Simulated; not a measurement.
# Infrared spectrum of RbBr from first principles

RbBr in the cubic space group Fm3̄m, with a = 6.669 Å. Zone-centre modes computed with LDA by linear response (a plane-wave cutoff of 420 eV and 8 × 8 × 8 k-points), at the computed lattice constants. Each line is drawn with a width of 4 cm⁻¹, chosen for the plot; the lines are those of transverse modes, and the longitudinal ones of polar modes lie higher.

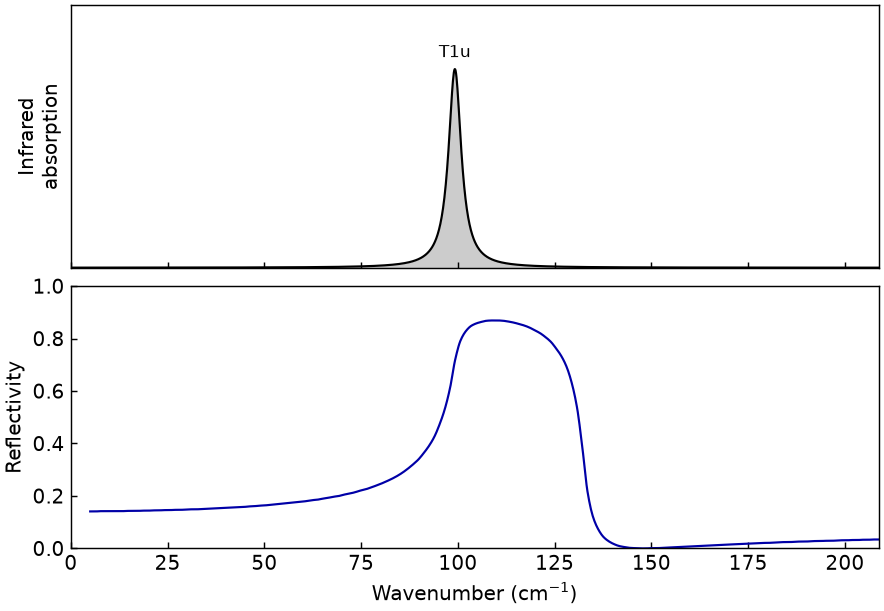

With two atoms in the primitive cell there are 3 optical modes. The two transverse ones lie at 99.2 cm⁻¹; the longitudinal one is lifted by its electric field. The vibrations raise the dielectric constant from 2.73 (electrons alone) to 4.86. By the Lyddane–Sachs–Teller relation the longitudinal partner of the single infrared mode then lies at 132 cm⁻¹. More than 80 % of the light is reflected from about 100 to 125 cm⁻¹: the reststrahlen band. The reflectivity treats each mode as an oscillator whose damping is assumed to be 2 % of its frequency.

The run (DFPT phonons, LDA, RbBr, 2 atoms, k-mesh 8×8×8, cutoff 420 eV) took 7.3 s on 4 threads of Arm Neoverse V1, shared host.
